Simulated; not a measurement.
# The (001) face of MoSi2 (12-atom slab): surface electronic structure, part 2 of 3

Aim: the bands that angle-resolved photoemission would see on the (001) face of MoSi2 (12-atom slab), and the vacuum level.

DFT, PBE, plane-wave PAW, default files, scalar-relativistic.

So far, work function, upper face (eV): step 3 (relaxing the atoms) 4.49.

### 4. Layer-resolved bands, DOS and potential

This is the main run. States are solved along the surface zone's path and weighed by where they lie along the normal, since photoemission sees the top layers.

Input file input.yaml:

```yaml
crystal:
  lattice:
    - [3.2, 0.0, 0.0]
    - [0.0, 3.2, 0.0]
    - [0.0, 0.0, 30.417074]
  atoms:
    - { symbol: Si, position: [0.5, 0.5, 0.7341660056] }
    - { symbol: Mo, position: [1.0, 1.0, 0.6934043803] }
    - { symbol: Si, position: [0.5, 0.5, 0.6512555319] }
    - { symbol: Si, position: [1.0, 1.0, 0.6080302135] }
    - { symbol: Mo, position: [0.5, 0.5, 0.564610094] }
    - { symbol: Si, position: [1.0, 1.0, 0.521450551] }
    - { symbol: Si, position: [0.5, 0.5, 0.478549449] }
    - { symbol: Mo, position: [1.0, 1.0, 0.435389906] }
    - { symbol: Si, position: [0.5, 0.5, 0.3919697865] }
    - { symbol: Si, position: [1.0, 1.0, 0.3487444681] }
    - { symbol: Mo, position: [0.5, 0.5, 0.3065956197] }
    - { symbol: Si, position: [1.0, 1.0, 0.2658339944] }
kpoints:
  mp_grid: { grid: [12, 12, 1] }
scf:
  occupations: { method: fermi_dirac, width: 0.05 }
  n_extra_bands: 11
hamiltonian:
  xc: pbe
  pseudopotentials: { kind: paw }
output:
  forces: true
  write_potential: true
  volumetric_format: []
  dos:
    projected: true
    de: 0.05
    e_range: [-30, 12]
    method: { smearing: { sigma: 0.15, scheme: gaussian } }
  eigenstates:
    kpoints:
      - [0.5, 0.5, 0.0]
      - [0.46428571, 0.46428571, 0.0]
      - [0.42857143, 0.42857143, 0.0]
      - [0.39285714, 0.39285714, 0.0]
      - [0.35714286, 0.35714286, 0.0]
      - [0.32142857, 0.32142857, 0.0]
      # [... 26 more points ...]
      - [0.5, 0.4, 0.0]
      - [0.5, 0.45, 0.0]
    e_range: [-8.0, 4.0]
    unfold:
      supercell_matrix: [[1, 0, 0], [0, 1, 0], [0, 0, 1]]
      layers:
        axis: 3
        edges: [0.134329, 0.327669, 0.438164, 0.561836, 0.67233, 0.86567]
```

Run with:

```bash
$ dft run input.yaml --threads 4 --pin off --max-ram 14336MiB --backend cpu --events-out ev --progress --plain --runs-dir out
```

Numbers of over 12 decimals in the logs are rounded to 6 here.

Log:

```text
[...]
Crystal: 12 atoms, lattice volume = 311.471 Å³
Basis set: ecut = 420 eV, 6117 PW (Γ), exchange–correlation on 48×48×432 points (8 copies of the dense FFT grid, shifted against one another)
Bands: 55, of which v1, the nominal top of the filled ones, is band 44 counted from 1 (43 counted from 0)
Symmetry: 16 space group operations
[...]
k-points: 28 of 144
[...]
SCF iter   1: F=—  HF=-24913.517058 eV  |F-HF|=—  |Δ(HF+E_count)|=         —  Δρ=4.78e-3  dr2=1.15e-1  ethr=1.77e-3  ⟨swp⟩=10.5  Hψ=8870  notcnv=0  defer=24
[...]
SCF iter  10: F=-24913.507000 eV  HF=-24913.507000 eV  |F-HF|=3.36e-8  |Δ(HF+E_count)|=   4.04e-9  Δρ=2.32e-6  dr2=4.24e-8  ethr=1.14e-10  ⟨swp⟩=23.0  Hψ=14343  notcnv=0
SCF 1 converged in 10 iterations: F = -24913.507000 eV  dr2 = 4.24e-8
[...]
WARN: The output density's exchange-correlation potential varies sharply where the density is thin. Do not read a vacuum level from v_tot or v_xc, or from such a field of the output density. On a cell that repeats whose density bears no net charge and no dipole along the vacuum's axis use v_es (v_loc + v_h of the components); under efield.dipole_correction with no amplitude use v_es + v_field, which holds any externa [...]
SCF converged after 10 iterations
Free energy (F): -24913.507000 eV
[...]
Internal energy: -24913.487075 eV  (E = F + TS)
E sigma→0 (E₀):  -24913.497037 eV
Entropy (-TS):   -0.019925 eV (-1.660 meV/atom)
Fermi energy:    6.071467 eV
[...]
--- Forces (eV/Å), atoms counted from 1 ---
  atom   1  Si    -0.00000000     0.00000000     0.01966291
  atom   2  Mo    -0.00000000     0.00000000     0.00277408
  atom   3  Si    -0.00000000     0.00000000    -0.03932703
  atom   4  Si    -0.00000000     0.00000000    -0.04520502
  atom   5  Mo    -0.00000000    -0.00000000     0.08093075
  atom   6  Si    -0.00000000     0.00000000     0.31989807
  atom   7  Si    -0.00000000     0.00000000    -0.31989807
  atom   8  Mo    -0.00000000    -0.00000000    -0.08093075
  atom   9  Si    -0.00000000     0.00000000     0.04520502
  atom  10  Si    -0.00000000     0.00000000     0.03932703
  atom  11  Mo    -0.00000000     0.00000000    -0.00277408
  atom  12  Si    -0.00000000     0.00000000    -0.01966291
  max |Σ_I F_I| component: 7.98e-25 eV/Å
--- Band table (eV; the first three rows and the last of 28) ---
  k-point 0: bands = [... 40 lower, 6.5087, 6.5087, 6.5672, 6.5711, 6.6806, 6.7441, 7.1266, 7.2227, ... 7 higher]
  k-point 1: bands = [... 40 lower, 5.9362, 6.1073, 6.2198, 6.2816, 6.4485, 7.0714, 7.2570, 7.2732, ... 7 higher]
  k-point 2: bands = [... 40 lower, 5.3029, 5.6065, 5.6890, 5.7278, 6.4592, 6.9152, 7.1858, 7.6377, ... 7 higher]
  k-point 27: bands = [... 40 lower, 4.4900, 4.4900, 4.8529, 4.8529, 6.5588, 6.5588, 8.1114, 8.1114, ... 7 higher]
```

Wall time 47 s (4 threads of Intel Xeon at 2.50GHz (Skylake/Cascade Lake), shared host); peak memory 1 GiB.

This step gave:

| Quantity | Value |
| --- | --- |
| free energy | -24913.5070 eV |
| energy at zero smearing | -24913.4970 eV |
| smearing term TS | 0.01993 eV |
| Fermi energy | 6.071 eV |
| share of occupied states in no projected shell | 0.0151 of the occupied states in the window |
| DOS at the Fermi level | 2.717 states/eV/cell |
| work function, upper face | 4.465 eV |
| work function, lower face | 4.465 eV |

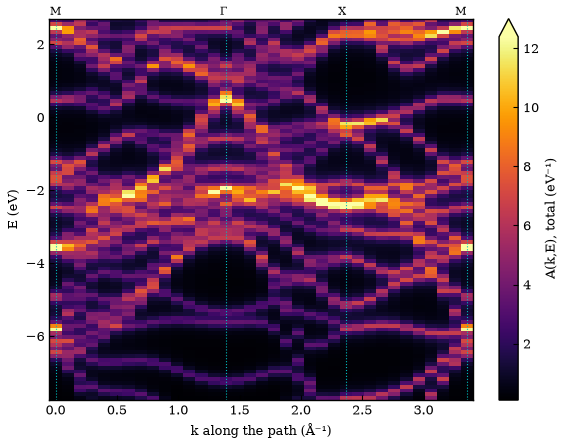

A(k,E), total over k along the path and E. Zero: Fermi level.

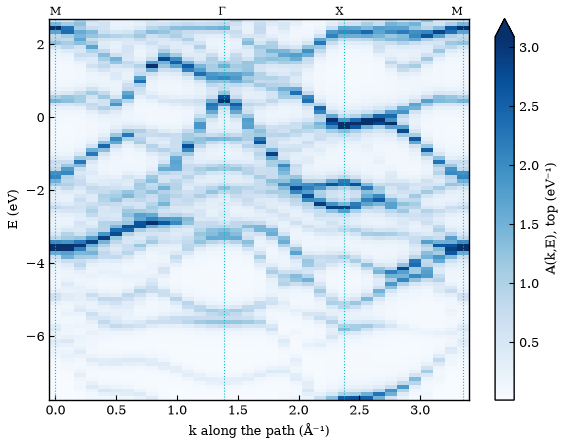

A(k,E), top over k along the path and E. Zero: Fermi level.

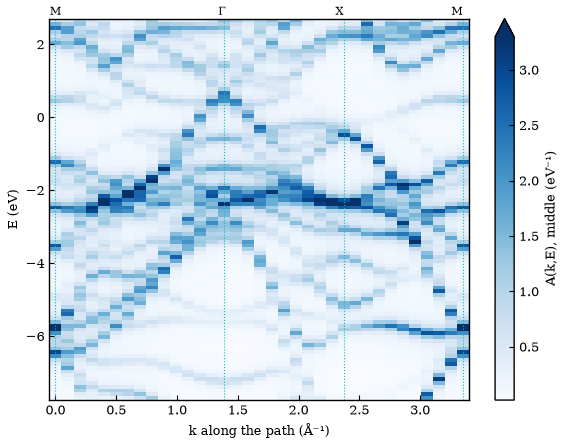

A(k,E), middle over k along the path and E. Zero: Fermi level.

Peaks of A(k,E) at the labelled points: for each region the eleven nearest the zero at most, each over 6 % of that point's highest, and the highest may be left out; weight and spread sum the levels within three half widths or 0.3 eV, so near peaks share levels. Peaks of the spectral function, the first 40 of 85 rows:

| point | weight on | E (eV) | A (1/eV) | weight near the peak | rms spread of levels (eV) |
| --- | --- | --- | --- | --- | --- |
| M | total | -5.78 | 13.39 | 4 | 0 |
| M | total | -4.92 | 6.73 | 2 | 0 |
| M | total | -3.54 | 17.91 | 6 | 0.027 |
| M | total | -2.48 | 6.769 | 2 | 0 |
| M | total | -1.78 | 8.033 | 4 | 0.104 |
| M | total | -1.58 | 8.177 | 4 | 0.104 |
| M | total | -1.22 | 7.139 | 2 | 0 |
| M | total | 0.48 | 6.474 | 2 | 0 |
| M | total | 2.04 | 7.155 | 2 | 0 |
| M | total | 2.46 | 12.85 | 4 | 0.015 |
| M | top | -6.16 | 0.4 | 0.108 | 0 |
| M | top | -5.78 | 0.492 | 0.139 | 0 |
| M | top | -4.92 | 0.762 | 0.225 | 0 |
| M | top | -3.56 | 5.293 | 1.817 | 0.031 |
| M | top | -2.48 | 0.818 | 0.226 | 0 |
| M | top | -1.58 | 2.466 | 1.011 | 0.096 |
| M | top | -1.22 | 0.731 | 0.163 | 0 |
| M | top | 0.48 | 1.565 | 0.486 | 0 |
| M | top | 2.04 | 1.28 | 0.341 | 0 |
| M | top | 2.44 | 3.144 | 0.964 | 0 |
| M | middle | -5.78 | 5.805 | 1.796 | 0 |
| M | middle | -4.92 | 0.599 | 0.152 | 0 |
| M | middle | -3.54 | 2.953 | 0.93 | 0.015 |
| M | middle | -2.48 | 2.751 | 0.85 | 0 |
| M | middle | -1.78 | 0.845 | 0.301 | 0.098 |
| M | middle | -1.58 | 0.669 | 0.301 | 0.098 |
| M | middle | -1.22 | 2.529 | 0.77 | 0 |
| M | middle | 0.48 | 1.327 | 0.409 | 0 |
| M | middle | 2.04 | 1.729 | 0.496 | 0 |
| M | middle | 2.46 | 2.556 | 0.773 | 0 |
| Γ | total | -2.94 | 5.315 | 2 | 0.081 |
| Γ | total | -2.64 | 4.949 | 4 | 0.232 |
| Γ | total | -2.36 | 7.81 | 3 | 0.126 |
| Γ | total | -1.96 | 12.72 | 4 | 0.026 |
| Γ | total | -1.38 | 7.033 | 2 | 0 |
| Γ | total | -0.56 | 6.756 | 2 | 0 |
| Γ | total | 0.48 | 13.8 | 6 | 0.087 |
| Γ | total | 1.1 | 6.415 | 2 | 0.048 |
| Γ | total | 1.44 | 7.271 | 3 | 0.134 |
| Γ | total | 2.46 | 6.965 | 3 | 0.13 |

The DOS has structure finer than the step of the table below, so its rows give means over 1 eV, whole bins alone (the curve runs from -15.0 to 2.73 eV). Peaks (eV: height): total -4.0: 7.31, -2.0: 16.1, -0.4: 7.37, 2.3: 11.3; Mo 4d -2.2: 9.15, -0.4: 5.00, 2.3: 7.39; Si 3p -5.8: 2.94, -4.0: 3.67, -1.9: 6.17, 0.6: 1.87; Si 3s -8.8: 2.50, -7.8: 1.93, -7.0: 1.26, -5.7: 0.800; Mo 5s -12.7: 0.313, -12.2: 0.326, -11.9: 0.308, -9.9: 0.276.

* holds the states left over by the projection beside any projected weight of its own. The DOS by E, zero at the Fermi level; means over each step; values in states/eV/cell:

| E (eV) | total | Mo 4d | Si 3p | Si 3s | Mo 5s | Mo 5p* |
| --- | --- | --- | --- | --- | --- | --- |
| -14 | 3.6e-5 | 0 | 0 | 1.8e-5 | 1.6e-5 | 0 |
| -13 | 0.379 | 0.00231 | 0.0386 | 0.192 | 0.144 | 0.00231 |
| -12 | 1.16 | 0.0240 | 0.248 | 0.600 | 0.275 | 0.0169 |
| -11 | 1.51 | 0.0855 | 0.444 | 0.758 | 0.193 | 0.0299 |
| -10 | 2.33 | 0.232 | 0.705 | 1.12 | 0.226 | 0.0441 |
| -9 | 4.00 | 0.735 | 0.965 | 2.04 | 0.180 | 0.0797 |
| -8 | 3.06 | 0.684 | 0.903 | 1.34 | 0.0829 | 0.0475 |
| -7 | 2.53 | 0.704 | 0.882 | 0.868 | 0.0429 | 0.0281 |
| -6 | 2.96 | 0.731 | 1.64 | 0.434 | 0.113 | 0.0426 |
| -5 | 4.09 | 1.25 | 2.07 | 0.550 | 0.155 | 0.0715 |
| -4 | 5.52 | 2.02 | 2.69 | 0.485 | 0.194 | 0.130 |
| -3 | 7.88 | 4.13 | 2.90 | 0.498 | 0.145 | 0.212 |
| -2 | 13.2 | 7.45 | 4.81 | 0.417 | 0.0866 | 0.397 |
| -1 | 4.58 | 2.83 | 1.29 | 0.326 | 0.0171 | 0.121 |
| 0 | 4.83 | 2.88 | 1.38 | 0.380 | 0.0275 | 0.155 |
| 1 | 3.97 | 1.67 | 1.68 | 0.438 | 0.0418 | 0.149 |
| 2 | 8.29 | 4.88 | 2.27 | 0.724 | 0.0862 | 0.332 |

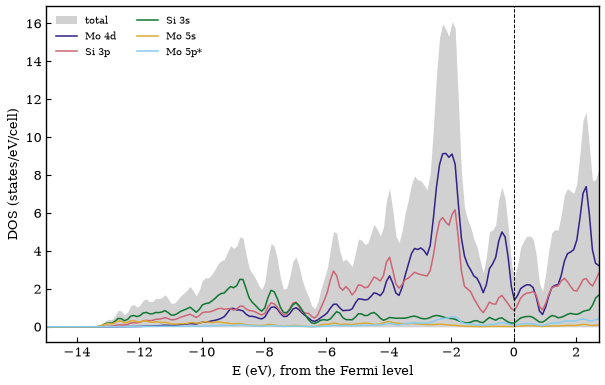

DOS against E.

Sums over each group's atoms; a table of it gives point samples, which can step over narrow peaks. The DOS of the group by E, zero at the Fermi level; 7 of 12 lines; values in states/eV:

| E (eV) | other layers: Mo 4d | other layers: Si 3p | layer 2: Mo 4d | middle: Si 3p | other layers: Si 3s | layer 1: Si 3p | layer 3: Si 3p |
| --- | --- | --- | --- | --- | --- | --- | --- |
| -14 | 0 | 0 | 0 | 0 | 0 | 0 | 0 |
| -12 | 0.0183 | 0.132 | 0.00391 | 0.0797 | 0.306 | 0.0104 | 0.0304 |
| -10 | 0.176 | 0.333 | 0.0464 | 0.202 | 0.529 | 0.0251 | 0.122 |
| -8 | 0.446 | 0.381 | 0.126 | 0.292 | 0.410 | 0.0270 | 0.0963 |
| -6 | 0.592 | 0.755 | 0.150 | 0.770 | 0.186 | 0.0418 | 0.219 |
| -4 | 1.67 | 1.64 | 0.692 | 0.674 | 0.217 | 0.581 | 0.333 |
| -2 | 6.71 | 2.94 | 2.20 | 1.59 | 0.203 | 0.489 | 0.791 |
| 0 | 1.32 | 0.538 | 0.727 | 0.0659 | 0.148 | 0.400 | 0.0286 |
| 2 | 3.53 | 1.03 | 1.20 | 0.436 | 0.274 | 0.316 | 0.251 |

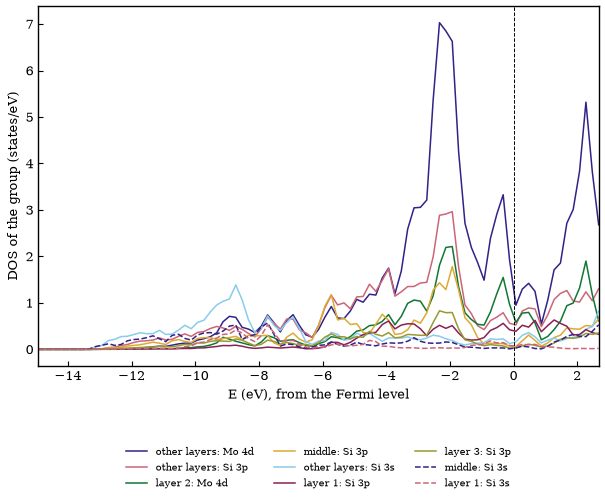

DOS of the group, plotted against E.

This run's widths, added to any smearing of the DOS itself: Gaussian 0.45 eV, Lorentzian 0.05 eV plus 0.05 an eV of depth. Intensity against binding energy, zero at the Fermi level; values in % of the maximum within 13 eV:

| binding energy (eV) | 21.2 eV | 60 eV | 1486.7 eV | 8047.8 eV | 9251.7 eV |
| --- | --- | --- | --- | --- | --- |
| 0 | 23.4 | 28.9 | 22.2 | 22.8 | 22.9 |
| 2 | 97.1 | 97.6 | 96.5 | 95.0 | 94.6 |
| 4 | 29.5 | 45.8 | 33.1 | 50.3 | 53.7 |
| 6 | 10.6 | 17.2 | 15.7 | 33.4 | 36.7 |
| 8 | 9.48 | 22.7 | 21.1 | 62.9 | 70.1 |
| 10 | 4.19 | 13.0 | 14.6 | 55.9 | 63.3 |
| 12 | - | 4.25 | 6.70 | 33.0 | 38.0 |
| 14 | - | 0.574 | 0.786 | 3.50 | 4.03 |

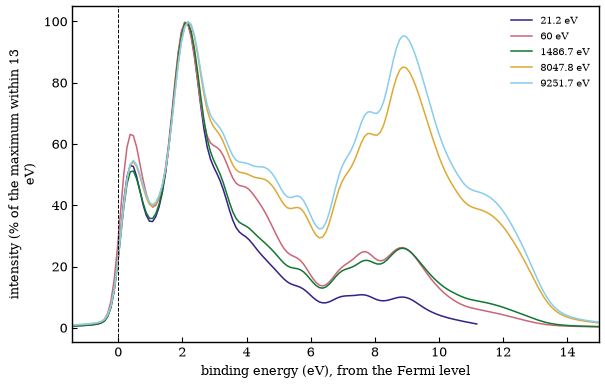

Intensity, plotted against binding energy.

Maxima picked by a test of local sharpness, so broad peaks and shoulders can be missing; peaks within 0.45 eV of a curve's cut are left out. Valence peaks, by row:

| photon energy (eV) | binding energy (eV) | height (% of the maximum within 13 eV) | main shell | its share (%) |
| --- | --- | --- | --- | --- |
| 21.2 | 8.85 | 10.06 | Mo 4d | 84.34 |
| 21.2 | 2.1 | 100 | Mo 4d | 97.31 |
| 21.2 | 0.4 | 53.39 | Mo 4d | 97.77 |
| 60 | 8.85 | 26.23 | Si 3s | 59.03 |
| 60 | 7.7 | 24.89 | Si 3s | 55.18 |
| 60 | 2.1 | 100 | Mo 4d | 72.7 |
| 60 | 0.4 | 63.59 | Mo 4d | 68.61 |
| 1487 | 8.85 | 26.01 | Si 3s | 63.84 |
| 1487 | 7.75 | 22.07 | Si 3s | 55.91 |
| 1487 | 2.15 | 100 | Mo 4d | 89.19 |
| 1487 | 0.45 | 51.52 | Mo 4d | 88.56 |
| 8048 | 8.9 | 85.22 | Si 3s | 83.56 |
| 8048 | 7.8 | 63.52 | Si 3s | 82.39 |
| 8048 | 5.6 | 39.34 | Si 3s | 57.55 |
| 8048 | 2.2 | 100 | Mo 4d | 69.49 |
| 8048 | 0.45 | 54.35 | Mo 4d | 64.94 |
| 9252 | 8.9 | 95.4 | Si 3s | 83.98 |
| 9252 | 7.85 | 70.58 | Si 3s | 83.44 |
| 9252 | 5.6 | 43.08 | Si 3s | 59.12 |
| 9252 | 2.2 | 100 | Mo 4d | 65.81 |
| 9252 | 0.45 | 54.73 | Mo 4d | 61.05 |

The planar mean, electrostatic potential oscillates, so the rows of the table below give means over windows of 2 Å about each position, cut where the curve ends. Its maxima inside the range that stand out by 2 % of the span (Å: eV): 10.1: -10.4, 11.3: -7.80, 12.4: -9.87, 14.1: -9.98, 15.2: -7.96, 16.3: -9.98, 18.0: -9.87, 19.2: -7.80, 20.3: -10.4. Its minima: 9.3: -16.5, 10.6: -11.0, 12.0: -11.0, 13.2: -16.3, 14.5: -11.0, 15.9: -11.0, 17.2: -16.3, 18.4: -11.0, 19.9: -11.0, 21.1: -16.5.

From the Fermi level. The planar mean, electrostatic potential by z; means over each step:

| z (Å) | planar mean, electrostatic potential (eV) |
| --- | --- |
| 0 | 4.47 |
| 2 | 4.47 |
| 4 | 4.46 |
| 6 | 4.06 |
| 8 | -7.65 |
| 10 | -12.5 |
| 12 | -10.3 |
| 14 | -12.1 |
| 16 | -10.6 |
| 18 | -11.8 |
| 20 | -10.9 |
| 22 | -11.1 |
| 24 | 3.23 |
| 26 | 4.46 |
| 28 | 4.47 |
| 30 | 4.47 |

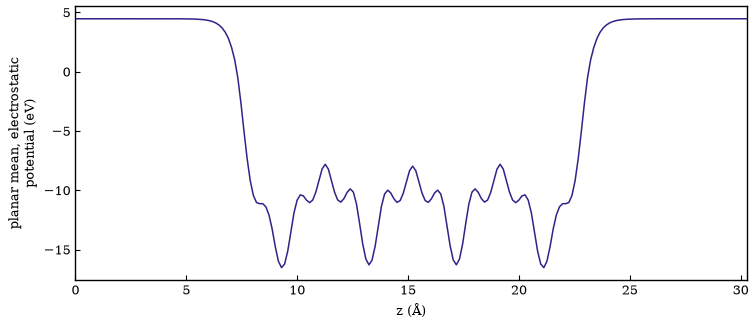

Planar mean, electrostatic potential, plotted against z.

Shapes are the site's partial DOS without matrix elements, which overweights lines from ligand s bands. Table of intensity by emission energy less the core level's binding energy, zero at the Fermi level; read off at these points; values in % of the unpolarised maximum:

| emission energy less the core level's binding energy (eV) | Si K-beta | Si K-beta, E along x | Si K-beta, E along y | Si K-beta, E along z | Si L2,3 | Mo L-beta2 |
| --- | --- | --- | --- | --- | --- | --- |
| -14.0 | 1.33 | 1.31 | 1.31 | 1.39 | 2.87 | 2.01 |
| -12.0 | 6.55 | 6.60 | 6.60 | 6.45 | 30.5 | 3.96 |
| -10.0 | 16.0 | 15.7 | 15.7 | 16.6 | 58.6 | 9.76 |
| -8.0 | 21.6 | 17.6 | 17.6 | 29.6 | 68.4 | 18.0 |
| -6.0 | 37.4 | 38.2 | 38.2 | 36.0 | 25.9 | 26.6 |
| -4.0 | 61.5 | 64.9 | 64.9 | 54.5 | 26.1 | 56.0 |
| -2.3 | 97.5 | 102 | 102 | 87.9 | 28.9 | 99.4 |
| -2.0 | 97.6 | 105 | 105 | 82.7 | 24.2 | 98.9 |
| 0.0 | 17.8 | 11.4 | 11.4 | 28.8 | 6.77 | 44.7 |

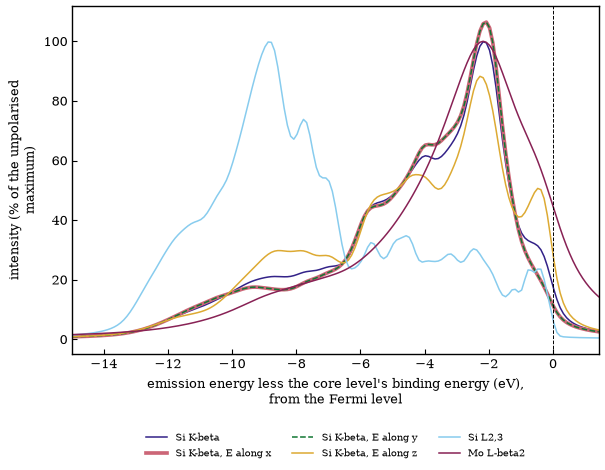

Intensity against emission energy less the core level's binding energy.

Sums over each group's atoms; left-over states aren't shared out by site. Site centres, by row:

| group | element | shell | occupied states | centre of occupied part (eV) | centre up to the window's top (eV) |
| --- | --- | --- | --- | --- | --- |
| layer 1 | Si | 3s | 1.432 | -6.671 | -6.03 |
| layer 1 | Si | 3p | 2.376 | -3.248 | -1.657 |
| layer 2 | Mo | 5s | 0.468 | -8.018 | -7.088 |
| layer 2 | Mo | 4d | 5.694 | -3.012 | -1.695 |
| layer 3 | Si | 3s | 1.142 | -8.015 | -6.237 |
| layer 3 | Si | 3p | 2.576 | -4.747 | -3.627 |
| middle | Si | 3s | 2.331 | -7.896 | -5.996 |
| middle | Si | 3p | 5.179 | -4.659 | -3.672 |
| other layers | Si | 3s | 4.892 | -7.58 | -6.12 |
| other layers | Si | 3p | 10.1 | -4.358 | -3.084 |
| other layers | Mo | 5s | 1.394 | -8.043 | -7.234 |
| other layers | Mo | 4d | 17.1 | -3.081 | -1.758 |

The broadened DOS, unweighted empty DOS by E, zero at the Fermi level; read off at these points:

| E (eV) | broadened DOS, unweighted empty DOS (states/eV/cell) |
| --- | --- |
| -0.93 | 3.6e-5 |
| -0.72 | 0.00136 |
| -0.42 | 0.0777 |
| -0.23 | 0.481 |
| -0.03 | 1.59 |
| 0.07 | 2.35 |
| 0.28 | 3.72 |
| 0.47 | 4.21 |
| 0.78 | 3.47 |
| 0.97 | 3.36 |
| 1.18 | 4.17 |
| 1.48 | 5.76 |
| 1.68 | 6.68 |
| 1.98 | 8.06 |
| 2.17 | 9.11 |

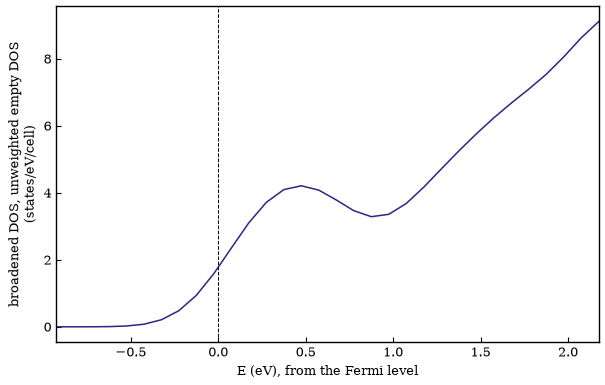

Broadened DOS, unweighted empty DOS against E.

Recipe: projected DOS times atomic cross section and asymmetry factor (linear light, 30° from the polarisation), occupied states only, Fermi edge at 300 K, a Lorentzian width of 0.05 eV growing by 0.05 eV per eV of binding energy, and a resolution of 0.45 eV. Each atom is damped by exp[−depth/(λ cos θ)], θ = 60° from the normal, λ from the universal curve. Curves are cut 10 eV under the photon energy, above any shell that the free atom's threshold puts out of reach, or at the lower edge of the window: 11.2 eV at 21.2 eV, 15 eV at 60 eV, 15 eV at 1486.7 eV, 15 eV at 8047.8 eV and 15 eV at 9251.7 eV. A star in tables and legends marks shells that hold the states left over by the projection (1.5 % of the filled ones), a stand-in for orbitals that the files don't project on. Matrix elements of the solid and inelastic losses aren't modelled, nor non-dipole terms, which matter above 3 keV.

Share of each shell in the spectrum's area (%), by photon energy:

| shell | 21.2 eV | 60 eV | 1486.7 eV | 8047.8 eV | 9251.7 eV |
| --- | --- | --- | --- | --- | --- |
| Si 3s | 1.9 | 19.6 | 24.0 | 56.4 | 58.6 |
| Si 3p | 3.0 | 26.5 | 5.8 | 2.1 | 1.9 |
| Mo 5s | 0.0 | 0.5 | 1.8 | 11.5 | 13.0 |
| Mo 4d | 94.9 | 53.4 | 68.0 | 29.0 | 25.4 |

Cross sections used, in Mb an electron:

| shell | 21.2 eV | 60 eV | 1486.7 eV | 8047.8 eV | 9251.7 eV |
| --- | --- | --- | --- | --- | --- |
| Si 3s | 0.13 | 0.15 | 5.3e-4 | 7.1e-6 | 4.8e-6 |
| Si 3p | 0.15 | 0.13 | 8.8e-5 | 2.4e-7 | 1.4e-7 |
| Mo 5s | 0.022 | 0.023 | 2.2e-4 | 7.6e-6 | 5.6e-6 |
| Mo 4d | 5.0 | 0.24 | 8.4e-4 | 2.5e-6 | 1.5e-6 |

(Continued in part 3 of 3.)

[Logs are printed without paths, hosts, clocks, repeated set-up lines and the standing remarks that a program may print on its own settings, such as how far it seeks lower states.]

[Hosts, paths, dates, database ids (printed as entryN), source tags and the programs' standing remarks are cut or masked in the printed files.]

[Maps of the electrostatic potential energy from the program leave out the sawtooth potential of an applied field or a dipole correction, so their vacuum need not be flat; work functions include it.]
